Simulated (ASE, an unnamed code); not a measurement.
# How settings change the result for GeNCa3/GeOCa3 superlattice along [110] (50 atoms)

Aim: see how far forces, energy and pressure of GeNCa3/GeOCa3 superlattice along [110] (50 atoms) move when the settings change, and what each change costs. A setting counts as converged where the r.m.s. difference of forces stays under 1 % of the r.m.s. force.

Method: Kohn-Sham DFT, PBE, PAW (set soft_2), plane waves, in the unnamed code.

## 1. The structure

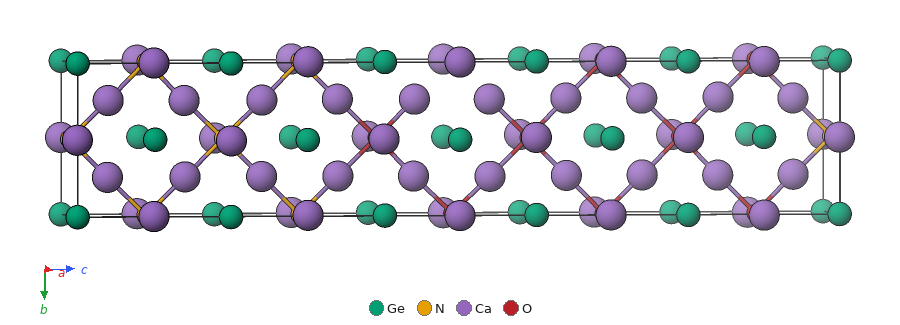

Start, viewed from the side, with the c axis across the page; germanium teal, nitrogen orange, calcium purple, oxygen red. Bonds to atoms that aren't drawn are left out. Some periodic images of atoms are drawn too.

The cell holds 50 atoms: 10 Ge, 4 N, 30 Ca and 6 O. Its edges and angles: a = 4.728 Å, b = 6.686 Å, c = 33.574 Å, α = 90.0°, β = 90.0°, γ = 90.0°. It derives from Ca3GeN and Ca3GeO. Cubic perovskite-type lattice with in-plane constant 4.728 Å; 2 periods of GeNCa3 and 3 of GeOCa3 along [110], 1 x 1 in-plane cells; the two parts stretched along z by 1.0106 and 1.0; not relaxed, displaced by a Gaussian of 0.02 Å. Regions: GeNCa3, 20 atoms (4 Ge, 4 N and 12 Ca); GeOCa3, 30 atoms (6 O, 18 Ca and 6 Ge).

Structure file:

```xyz
50
Lattice="4.7280 0.0000 0.0000 0.0000 6.6864 0.0000 0.0000 0.0000 33.5738" Properties=species:S:1:pos:R:3 pbc="T T T"
Ge    4.7022    0.0031   33.5654
N     2.3767    6.6821    3.3547
Ca    4.7145    6.6747    3.3517
Ca    2.3859    5.0226    1.6666
Ca    2.3498    1.6764    1.7049
Ge    4.7098    3.3303    3.4057
N     2.3881    3.3464    6.7621
Ca    0.0007    3.3935    6.7624
Ca    2.3336    1.6906    5.0518
Ca    2.3896    5.0162    5.0851
Ge    0.0077    0.0227    6.7470
N     2.3648    6.6733   10.1396
Ca    4.7276    6.6485   10.1423
Ca    2.3972    5.0139    8.4576
Ca    2.3790    1.6862    8.4720
Ge    4.7202    3.3679   10.1279
O     2.3719    3.3334   13.5255
Ca    4.7148    3.3445   13.4886
Ca    2.3527    1.6602   11.8005
Ca    2.3388    5.0106   11.8264
Ge    0.0182    6.6727   13.5222
O     2.3606    6.6389   16.8584
Ca    0.0104    0.0017   16.8335
Ca    2.3631    5.0234   15.1545
Ca    2.3778    1.6724   15.1925
Ge    4.7186    3.3869   16.8399
O     2.3419    3.3561   20.2245
Ca    0.0174    3.2983   20.1946
Ca    2.3575    1.6842   18.4931
Ca    2.3682    5.0480   18.5233
Ge    4.7051    6.6772   20.2154
O     2.4044    6.6863   23.5204
Ca    4.7086    6.6843   23.4949
Ca    2.3776    5.0206   21.8864
Ca    2.4205    1.6496   21.8569
Ge    0.0137    3.3516   23.5493
O     2.3711    3.3362   26.8993
Ca    4.7248    3.3267   26.8986
Ca    2.3535    1.6718   25.2115
Ca    2.3391    5.0145   25.2330
Ge    0.0295    0.0120   26.8882
O     2.3771    0.0041   30.2147
Ca    0.0061    0.0345   30.2365
Ca    2.3625    5.0356   28.5578
Ca    2.3953    1.6340   28.5703
Ge    0.0016    3.3173   30.2281
N     2.3773    3.3488   33.5607
Ca    0.0052    3.3389   33.5482
Ca    2.3864    1.6874   31.8638
Ca    2.3809    5.0109   31.8769
```

What the set-up can't give: The cell is under 6 Å thick along one periodic direction, so every atom has periodic images of itself close by, which move with it. The host structure and its lattice constant were typed by rule, without a check against the phase diagram.

## 2. Plane-wave single point

This run is the reference for what follows, at a cutoff of 420 eV.

input.yaml reads:

```yaml
crystal:
  lattice:
    - [4.728, 0.0, 0.0]
    - [0.0, 6.6864, 0.0]
    - [0.0, 0.0, 33.57376]
  atoms:
    - { symbol: Ge, position: [0.99455, 0.00047, 0.99975] }
    - { symbol: "N", position: [0.50269, 0.99936, 0.09992] }
    - { symbol: Ca, position: [0.99714, 0.99825, 0.09983] }
    - { symbol: Ca, position: [0.50463, 0.75117, 0.04964] }
    [... 40 atom lines left out ...]
    - { symbol: Ca, position: [0.50661, 0.24437, 0.85097] }
    - { symbol: Ge, position: [0.00034, 0.49612, 0.90035] }
    - { symbol: "N", position: [0.50281, 0.50084, 0.99961] }
    - { symbol: Ca, position: [0.00111, 0.49935, 0.99924] }
    - { symbol: Ca, position: [0.50474, 0.25237, 0.94907] }
    - { symbol: Ca, position: [0.50357, 0.74941, 0.94946] }
kpoints:
  mp_grid: { grid: [3, 2, 1] }
hamiltonian:
  xc: pbe
scf:
  occupations: { method: fermi_dirac, width: 0.025 }
output:
  forces: true
  stress: true
  populations: true
  dos:
    method: { smearing: { sigma: 0.15 } }
    de: 0.1
    projected:
      site_lists:
        Ca: [Ca]
        Ge: [Ge]
        "N": ["N"]
        O: [O]
        GeNCa3: [0, 1, 2, 3, 4, 5, 6, 7, 8, 9, 10, 11, 12, 13, 14, 15, 18, 19, 46, 47]
        GeOCa3: [16, 17, 20, 21, 22, 23, 24, 25, 26, 27, 28, 29, 30, 31, 32, 33, 34, 35, 36, 37, 38, 39, 40, 41, 42, 43, 44, 45, 48, 49]
  eigenvalues: true
  write_density: true
  write_potential: true
  volumetric_format: npy
  elf: true
```

Launch:

```console
$ dft run input.yaml --threads 4 --pin off --max-ram 8192MiB --backend cpu --events-out ev --progress --plain --runs-dir out
```

Numbers of over 12 decimals in the logs are rounded to 6 here.

What it wrote:

```text
Engine: dft, aarch64-unknown-linux-gnu
Pseudopotentials: kind: paw
Pseudopotential: Ge, paw, valence charge 14, recommended cutoff 420 eV (normal), Ge.paw
Pseudopotential: N, paw, valence charge 5, recommended cutoff 420 eV (normal), N.paw
Pseudopotential: Ca, paw, valence charge 10, recommended cutoff 420 eV (normal), Ca.paw
Pseudopotential: O, paw, valence charge 6, recommended cutoff 420 eV (normal), O.paw
Functional definition: PBE
  parameter kappa = 0.804
  parameter beta = 0.066725
  exchange = pbe_x(kappa = kappa, mu = beta*pi^2/3)
  correlation = pbe_c(beta = beta)
Crystal: 50 atoms, lattice volume = 1061.377 Å³
Basis set: ecut = 420 eV, 20761 PW (Γ), exchange–correlation on 64×90×450 points (8 copies of the dense FFT grid, shifted against one another)
Bands: 298, of which v1, the nominal top of the filled ones, is band 248 counted from 1 (247 counted from 0)
Symmetry: 1 space group operations
Space group: P1 (ITA 1), of the structure as read, at distance tolerance 1.0e-4 Å
k-points: 4 of 6 (time reversal used)
Non-local potential: Ge, projectors of the file, l = 0: 2, l = 1: 2, l = 2: 3, l = 3: 1
Non-local potential: N, projectors of the file, l = 0: 2, l = 1: 2, l = 2: 1
Non-local potential: Ca, projectors of the file, l = 0: 3, l = 1: 2, l = 2: 2
Non-local potential: O, projectors of the file, l = 0: 2, l = 1: 2, l = 2: 1
PAW form: soft (Blöchl's): semilocal exchange-correlation on the pseudo side does not see the compensation charge
PAW one-centre angular grid: Ge, 590 points (default); XC on 64 Gauss nodes
PAW one-centre angular grid: N, 110 points (default); XC on 64 Gauss nodes
PAW one-centre angular grid: Ca, 110 points (default); XC on 64 Gauss nodes
PAW one-centre angular grid: O, 110 points (default); XC on 64 Gauss nodes
Initial density: superposition of atomic densities (neutral atoms: chi_scale 0, normalization atom), corrected by the library's trained network
Initial wavefunctions: pseudopotential atomic-orbital guess
Functional: x = pbe(κ = 0.804, μ = 0.219515), c = pbe(β = 0.066725)
SCF iter   1: F=—  HF=-102442.885806 eV  |F-HF|=—  |Δ(HF+E_count)|=         —  Δρ=2.67e-3  dr2=1.13e0  ethr=1.77e-3  ⟨swp⟩=10.2  Hψ=5693  notcnv=0  defer=45
preconditioner: auto → Kerker (q_TF=auto, 2.403 Å⁻¹)  [metal: Δε(μ)=0.025 eV  Ē_g=18.240 eV  σ=0.025 eV  W_gap=0.25  n_scr=250 (ndim 8)  ℏωp=23.8 eV  f_vac=0.000  D(μ)=21.62/eV (n_scr^D=138)]
SCF iter   2: F=—  HF=-102442.858355 eV  |F-HF|=—  |Δ(HF+E_count)|=   2.75e-2  Δρ=1.58e-3  dr2=6.49e-1  ethr=2.28e-4  ⟨swp⟩=1.2  Hψ=1374  notcnv=0  defer=94
SCF iter   3: F=—  HF=-102442.845050 eV  |F-HF|=—  |Δ(HF+E_count)|=   1.33e-2  Δρ=1.99e-3  dr2=2.61e-1  ethr=1.31e-4  ⟨swp⟩=2.0  Hψ=1192  notcnv=0  defer=106
SCF iter   4: F=—  HF=-102442.831505 eV  |F-HF|=—  |Δ(HF+E_count)|=   1.35e-2  Δρ=6.41e-4  dr2=4.59e-2  ethr=5.27e-5  ⟨swp⟩=2.0  Hψ=1319  notcnv=0  defer=127
SCF iter   5: F=—  HF=-102442.829751 eV  |F-HF|=—  |Δ(HF+E_count)|=   1.75e-3  Δρ=5.85e-4  dr2=3.35e-2  ethr=9.24e-6  ⟨swp⟩=2.0  Hψ=1314  notcnv=0  defer=127
SCF iter   6: F=—  HF=-102442.828514 eV  |F-HF|=—  |Δ(HF+E_count)|=   1.24e-3  Δρ=1.92e-4  dr2=9.01e-3  ethr=6.76e-6  ⟨swp⟩=2.0  Hψ=1296  notcnv=0  defer=127
SCF iter   7: F=—  HF=-102442.828430 eV  |F-HF|=—  |Δ(HF+E_count)|=   8.42e-5  Δρ=1.50e-4  dr2=1.92e-3  ethr=1.82e-6  ⟨swp⟩=1.5  Hψ=1129  notcnv=0  defer=141
SCF iter   8: F=—  HF=-102442.828319 eV  |F-HF|=—  |Δ(HF+E_count)|=   1.11e-4  Δρ=1.12e-4  dr2=1.54e-3  ethr=3.87e-7  ⟨swp⟩=2.0  Hψ=1314  notcnv=0  defer=141
SCF iter   9: F=—  HF=-102442.828251 eV  |F-HF|=—  |Δ(HF+E_count)|=   6.75e-5  Δρ=3.67e-5  dr2=3.67e-4  ethr=3.11e-7  ⟨swp⟩=2.0  Hψ=1186  notcnv=0  defer=141
SCF iter  10: F=—  HF=-102442.828233 eV  |F-HF|=—  |Δ(HF+E_count)|=   1.85e-5  Δρ=2.96e-5  dr2=1.11e-4  ethr=7.41e-8  ⟨swp⟩=2.5  Hψ=1469  notcnv=0  defer=156
SCF iter  11: F=—  HF=-102442.828220 eV  |F-HF|=—  |Δ(HF+E_count)|=   1.32e-5  Δρ=2.04e-5  dr2=5.53e-5  ethr=2.24e-8  ⟨swp⟩=2.0  Hψ=1753  notcnv=0  defer=156
SCF iter  12: F=—  HF=-102442.827269 eV  |F-HF|=—  |Δ(HF+E_count)|=   9.51e-4  Δρ=1.45e-5  dr2=1.65e-5  ethr=1.12e-8  ⟨swp⟩=2.0  Hψ=2083  notcnv=0  defer=161
SCF iter  13: F=—  HF=-102442.827268 eV  |F-HF|=—  |Δ(HF+E_count)|=   4.21e-7  Δρ=1.13e-5  dr2=4.47e-6  ethr=3.33e-9  ⟨swp⟩=2.0  Hψ=1308  notcnv=0  defer=161
SCF iter  14: F=—  HF=-102442.827268 eV  |F-HF|=—  |Δ(HF+E_count)|=   5.44e-7  Δρ=4.31e-6  dr2=6.07e-7  ethr=9.01e-10  ⟨swp⟩=2.0  Hψ=1708  notcnv=0  defer=161
SCF iter  15: F=—  HF=-102442.827268 eV  |F-HF|=—  |Δ(HF+E_count)|=   3.26e-9  Δρ=2.43e-6  dr2=2.34e-7  ethr=1.22e-10  ⟨swp⟩=2.0  Hψ=1305  notcnv=0  defer=161
SCF iter  16: F=-102442.827268 eV  HF=-102442.827268 eV  |F-HF|=8.82e-8  |Δ(HF+E_count)|=   3.70e-9  Δρ=1.96e-6  dr2=9.91e-8  ethr=2.02e-11  ⟨swp⟩=16.2  Hψ=8407  notcnv=0
SCF 1 converged in 16 iterations: F = -102442.827268 eV  dr2 = 9.91e-8
  greatest PAW one-centre occupation: 0.998 electrons in one spin orbital (limit 2), on the Ge atom at site 10 (counted from 0), in its partial waves of l = 2
SCF converged after 16 iterations
Free energy (F): -102442.827268 eV
Harris-Foulkes:  -102442.827268 eV  (|F-HF|=8.82e-8)
Internal energy: -102442.779993 eV  (E = F + TS)
E sigma→0 (E₀):  -102442.803630 eV
Entropy (-TS):   -0.047274 eV (-0.945 meV/atom)
Fermi energy:    8.380340 eV
--- Per-component energies (eV) ---
  E_band       = -5179.451727
  E_kinetic    = 11071.918531
  E_local      = -47794.460173  (includes V_loc(G=0)·N_el)
  E_nonlocal   = 6558.319056
  E_hartree    = 18512.863079
  E_xc         = -5582.990027
  E_vxc        = -6688.843557  (∫ρ·V_xc dr)
  E_paw        = -47403.849896  (= ΣΔE_a)
  E_vpaw       = -5352.125999  (= ΣTr[D̂ρ^β])
  E_aug_tail   = 0.018017  (compensation charges beyond the density's cutoff)
  E_ewald      = -37804.598579
  E_smearing   = -0.047274  (= −TS)
  E_closure    = -0.000000  (closes the sum)
  Σ components = -102442.827268   (vs F -102442.827268, Δ=0.00e0)
--- Forces (eV/Å), atoms counted from 1 ---
  atom   1  Ge     0.08468069    -0.00286530    -0.26719754
  atom   2  N     -0.11859248     0.02115271     0.13040806
  atom   3  Ca     0.16713840    -0.01114863     0.05591700
  atom   4  Ca    -0.07351796    -0.01537726     0.03466738
  atom   5  Ca     0.02350239     0.05663116    -0.20629027
  atom   6  Ge     0.04612778     0.05266091    -0.07834470
  atom   7  N     -0.12570675     0.02793010     0.00452100
  atom   8  Ca     0.13688262    -0.19108802     0.05497943
  atom   9  Ca     0.06922558    -0.08765501     0.09948184
  atom  10  Ca    -0.08062393     0.13934667    -0.18818911
  atom  11  Ge    -0.00750764    -0.02465626     0.02573236
  atom  12  N     -0.00322068     0.05699569     0.38349637
  atom  13  Ca     0.01954338     0.10559104     0.00087810
  atom  14  Ca    -0.09739254    -0.02055784     0.00924620
[...]
atom  49  Ca    -0.06796086     0.40081205     0.65062962
  atom  50  Ca    -0.04540317    -0.37867091     0.48616571
  max |Σ_I F_I| component: 3.79e-5 eV/Å
--- Stress (GPa, compression-positive) ---
        0.997044      -0.000103       0.005519
       -0.000103       1.495976       0.022727
        0.005519       0.022727       1.270760
  P = ⅓ Tr σ = 1.2546 GPa (12.546 kbar)
--- Band table (eV) ---
  k-point 0: bands = ["-32.8249", "-32.7608", "-32.7277", "-32.6980", [... 282 levels ...], "11.1206", "11.1368", "11.1725", "11.1911", "11.3208", "11.3741", "11.3998", "11.4690", "11.4826", "11.6010", "11.7350", "11.7424"]
[...]
--- Löwdin populations: 50 sites ---
  site symbol       q [e]
     0     Ge     15.8667
     1      N      6.7735
     2     Ca      8.4639
[...]
49     Ca      8.4754
  spilling = 0.021380 (of n_electrons = 496.000000)
```

Wall time 93 s (4 threads of Arm Neoverse V2, shared host); peak memory 4.4 GiB; 5 min of CPU time.

Numbers from this run:

* free energy: -102442.8273 eV
* free energy per atom: -2048.8565 eV/atom
* SCF cycles: 16
* pressure: 1.255 GPa
* r.m.s. force component: 0.1635 eV/Å
* longest force: 0.7672 eV/Å
* Fermi energy: 8.38 eV
* levels partly filled by over 2 per cent: 12
* spilling of the projection: 0.02138

The r.m.s. force component of 0.16 eV/Å and the pressure of 1.3 GPa set the scale for the differences below.

## 3. Cutoff 250 eV

A lower cutoff means fewer plane waves; the question is what that does to the forces. It goes from 420 to 250 eV.

Edit input.yaml of step 2 so:

```diff
@@ -29,5 +29,3 @@
   eigenvalues: true
-  write_density: true
-  write_potential: true
-  volumetric_format: npy
-  elf: true
+basis:
+  ecutwfc: "250 eV"
```

What it wrote:

```text
Warning: basis.ecutwfc = 250 eV is below the records' recommended 420 eV, and the density's cutoff is lower with it unless basis.ecutrho_ratio is high enough to keep the records' density cutoff: compare with a run at a higher cutoff
[...]
Crystal: 50 atoms, lattice volume = 1061.377 Å³
Basis set: ecut = 250 eV, 9511 PW (Γ), exchange–correlation on 50×72×360 points (8 copies of the dense FFT grid, shifted against one another)
Bands: 298, of which v1, the nominal top of the filled ones, is band 248 counted from 1 (247 counted from 0)
Symmetry: 1 space group operations
[...]
k-points: 4 of 6 (time reversal used)
[...]
SCF iter   1: F=—  HF=-102411.216474 eV  |F-HF|=—  |Δ(HF+E_count)|=         —  Δρ=2.29e-2  dr2=3.69e0  ethr=1.77e-3  ⟨swp⟩=9.2  Hψ=5305  notcnv=0  defer=62
[...]
SCF iter  16: F=-102409.475365 eV  HF=-102409.475365 eV  |F-HF|=8.30e-8  |Δ(HF+E_count)|=   1.29e-8  Δρ=7.58e-7  dr2=8.77e-8  ethr=2.02e-11  ⟨swp⟩=12.0  Hψ=5539  notcnv=0
SCF 1 converged in 16 iterations: F = -102409.475365 eV  dr2 = 8.77e-8
[...]
SCF converged after 16 iterations
Free energy (F): -102409.475365 eV
[...]
Internal energy: -102409.427217 eV  (E = F + TS)
E sigma→0 (E₀):  -102409.451291 eV
Entropy (-TS):   -0.048148 eV (-0.963 meV/atom)
Fermi energy:    8.397724 eV
[...]
--- Forces (eV/Å), atoms counted from 1 ---
  atom   1  Ge     0.07176006    -0.00458115    -0.27016690
  atom   2  N     -0.12025882     0.02054745     0.13626484
  atom   3  Ca     0.17483274    -0.01207078     0.05093286
  atom   4  Ca    -0.06764373    -0.01652879     0.03329906
  atom   5  Ca     0.01954083     0.06692132    -0.20705288
  atom   6  Ge     0.03645001     0.04932343    -0.07205083
  atom   7  N     -0.12687324     0.01446603     0.00711391
  atom   8  Ca     0.14337759    -0.18123787     0.05474720
  atom   9  Ca     0.06086671    -0.08945771     0.09314176
  atom  10  Ca    -0.07591502     0.14332586    -0.18964121
  atom  11  Ge    -0.00856022    -0.02020120     0.02890060
  atom  12  N     -0.00382601     0.05526390     0.35852455
  atom  13  Ca     0.02008611     0.09946717     0.00552681
  atom  14  Ca    -0.09153564    -0.02529943     0.00693288
[...]
atom  49  Ca    -0.06475928     0.37686687     0.61792684
  atom  50  Ca    -0.04293429    -0.35327420     0.45506844
  max |Σ_I F_I| component: 1.42e-4 eV/Å
--- Stress (GPa, compression-positive) ---
        2.167559      -0.000110       0.004001
       -0.000110       2.612803       0.025479
        0.004001       0.025479       2.149254
  P = ⅓ Tr σ = 2.3099 GPa (23.099 kbar)
--- Band table (eV) ---
[...]
--- Löwdin populations: 50 sites ---
  site symbol       q [e]
     0     Ge     15.8646
     1      N      6.7989
     2     Ca      8.4633
[...]
49     Ca      8.4750
  spilling = 0.020756 (of n_electrons = 496.000000)
```

Wall time 52 s (4 threads); peak memory 2.3 GiB.

The program notes that the cutoff lies under the one recommended for these potentials.

Forces differ from the reference by 11 meV/Å r.m.s., 6.6 % of their size, far over a tolerance of 1 %; the energy by +667 meV/atom and the pressure by +1.1 GPa. The setting is coarser than the default on purpose.

## 4. K-mesh 4×3×2

A denser mesh tests the sampling of the Brillouin zone.

Edit input.yaml of step 3 so:

```diff
@@ -8,3 +8,3 @@
 kpoints:
-  mp_grid: { grid: [3, 2, 1] }
+  mp_grid: { grid: [4, 3, 2] }
 hamiltonian:
@@ -18,3 +18,3 @@
   dos:
-    method: { smearing: { sigma: 0.15 } }
+    method: { smearing: { sigma: 0.1 } }
     de: 0.1
@@ -29,3 +29 @@
   eigenvalues: true
-basis:
-  ecutwfc: "250 eV"
```

What it wrote:

```text
[...]
Crystal: 50 atoms, lattice volume = 1061.377 Å³
Basis set: ecut = 420 eV, 20761 PW (Γ), exchange–correlation on 64×90×450 points (8 copies of the dense FFT grid, shifted against one another)
Bands: 298, of which v1, the nominal top of the filled ones, is band 248 counted from 1 (247 counted from 0)
Symmetry: 1 space group operations
[...]
k-points: 14 of 24 (time reversal used)
[...]
SCF iter   1: F=—  HF=-102443.058412 eV  |F-HF|=—  |Δ(HF+E_count)|=         —  Δρ=2.21e-3  dr2=1.25e0  ethr=1.77e-3  ⟨swp⟩=9.0  Hψ=18818  notcnv=0  defer=234
[...]
SCF iter  16: F=—  HF=-102443.010477 eV  |F-HF|=—  |Δ(HF+E_count)|=   1.92e-9  Δρ=1.12e-6  dr2=1.82e-7  ethr=8.87e-11  ⟨swp⟩=2.0  Hψ=4548  notcnv=0  defer=570
SCF iter  17: F=-102443.010477 eV  HF=-102443.010477 eV  |F-HF|=8.45e-8  |Δ(HF+E_count)|=   8.38e-9  Δρ=9.47e-7  dr2=8.78e-8  ethr=2.02e-11  ⟨swp⟩=12.3  Hψ=17813  notcnv=0
SCF 1 converged in 17 iterations: F = -102443.010477 eV  dr2 = 8.78e-8
[...]
SCF converged after 17 iterations
Free energy (F): -102443.010477 eV
[...]
Internal energy: -102442.966252 eV  (E = F + TS)
E sigma→0 (E₀):  -102442.988364 eV
Entropy (-TS):   -0.044226 eV (-0.885 meV/atom)
Fermi energy:    8.324744 eV
[...]
Σ components = -102443.010477   (vs F -102443.010477, Δ=0.00e0)
--- Forces (eV/Å), atoms counted from 1 ---
  atom   1  Ge     0.08457100    -0.00256559    -0.21084638
  atom   2  N     -0.12731993     0.01377866     0.15897812
  atom   3  Ca     0.16858634    -0.01190932     0.03823625
  atom   4  Ca    -0.07746919    -0.01058128     0.02723884
[...]
atom  50  Ca    -0.04443572    -0.39964993     0.48173793
  max |Σ_I F_I| component: 1.50e-4 eV/Å
--- Stress (GPa, compression-positive) ---
        1.074994      -0.000879       0.005599
       -0.000879       1.539011       0.021112
        0.005599       0.021112       1.174851
  P = ⅓ Tr σ = 1.2630 GPa (12.630 kbar)
--- Band table (eV; the first three rows and the last of 14) ---
[...]
--- Löwdin populations: 50 sites ---
  site symbol       q [e]
     0     Ge     15.8602
     1      N      6.7710
     2     Ca      8.4697
[...]
49     Ca      8.4770
  spilling = 0.021333 (of n_electrons = 496.000000)
```

Elapsed: 4.8 min, on 4 threads; peak memory 6.6 GiB.

Forces differ from the reference by 14 meV/Å r.m.s., 8.7 % of their size, far over a tolerance of 1 %; the energy by -3.7 meV/atom. It took 4.8 min and 17 cycles; the reference's time can't be set against it, since the two runs asked for unlike analyses. This is the tighter run, so the reference isn't converged in this setting (nor is this run shown to be).

[end of part 1 of 3]

[Logs are printed without paths, hosts, clocks, repeated set-up lines and the standing remarks that a program may print on its own settings, such as how far it seeks lower states.]

[Hosts, paths, dates, database ids (printed as entryN), source tags and the programs' standing remarks are cut or masked in the printed files.]
